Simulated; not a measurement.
# Single-point calculation of Cl2

- system: Cl2
- method: RKS PBE0-D4/def2-TZVPPD

The input adds 3 ghost centres (basis functions without nuclei or electrons, not drawn) at the places of a partner molecule, so the energy is that in the basis of the pair. The geometry: rigid move from PBE0-D4/def2-TZVP.

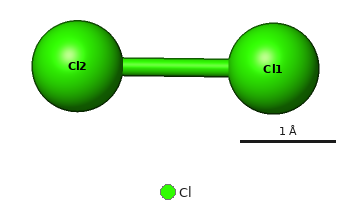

Figure 1. The structure (ball-and-stick view, seen at a tilt; atoms are numbered from 1 in the order of the input). Bond lengths as drawn: Cl–Cl 2.06 Å.

### The input
```yaml
crystal:
  periodic: [false, false, false]
  atoms:
    - {symbol: Cl, position_ang: [-0.284238, -0.047334, -3.501745]}
    - {symbol: Cl, position_ang: [0.136600, 0.104137, -1.487891]}
basis:
  gaussian:
    orbitals: "def2-TZVPPD.json"
    ghost_atoms:
      - {symbol: Te, position_ang: [0.768192, 0.294735, 2.967361]}
      - {symbol: H, position_ang: [0.267170, -1.258941, 3.243502]}
      - {symbol: H, position_ang: [-0.754018, 0.855963, 3.297638]}
hamiltonian: {xc: pbe0, dispersion: d4}
```

Machine: 4 threads of Intel Xeon, 31 GiB of memory available, shared host.

Launch command:
```bash
dft run in.yaml --threads 4 --pin off --events-out ev --progress --plain --max-ram 9574MiB
```

### Output
```
Functional definition: PBE0
  name "PBE0"
  cite "Adamo & Barone, J. Chem. Phys. 110, 6158 (1999) doi:10.1063/1.478522"
  cite "Perdew, Burke & Ernzerhof, Phys. Rev. Lett. 77, 3865 (1996) doi:10.1103/PhysRevLett.77.3865"
  parent pbe
  parameter a = 0.25
  parameter kappa = 0.804
  parameter beta = 0.06672455060314922
  exchange = (1 - a)*pbe_x(kappa = kappa, mu = beta*pi^2/3) + a*exact_x
  correlation = pbe_c(beta = beta)
1102 factors; their error is unknown
mean field evaluation 1: about -25036.7113 eV, gradient 8.4e0 eV
mean field evaluation 2: about -25036.7886 eV, gradient 4.6e0 eV
mean field evaluation 4: about -25036.8204 eV, gradient 2.4e-1 eV
mean field evaluation 8: about -25036.8937 eV, gradient 6.3e-4 eV
mean field -25036.89372055 eV, -920.0888736140 hartree, gradient 5.7e-5 eV, S^2 0.000000; 0 other end points of the search recorded, 0 dependent functions left out
reference -25036.89376128 eV, -920.0888751109 hartree; 17, 17 occupied and 178, 178 virtual orbitals, 1102 factors
Total energy: -25036.91868978 eV, -920.0897912166 hartree
```

### Summary

| quantity | value |
| --- | --- |
| outcome | converged |
| total energy | −25036.9187 eV |
| mean-field energy | −25036.8938 eV |
| dispersion energy | −0.0249 eV |
| SCF solution under orbital rotations | stable |
| wall time | 0.85 s (CPU time 2.7 s) |
| peak memory | 0.41 GiB |
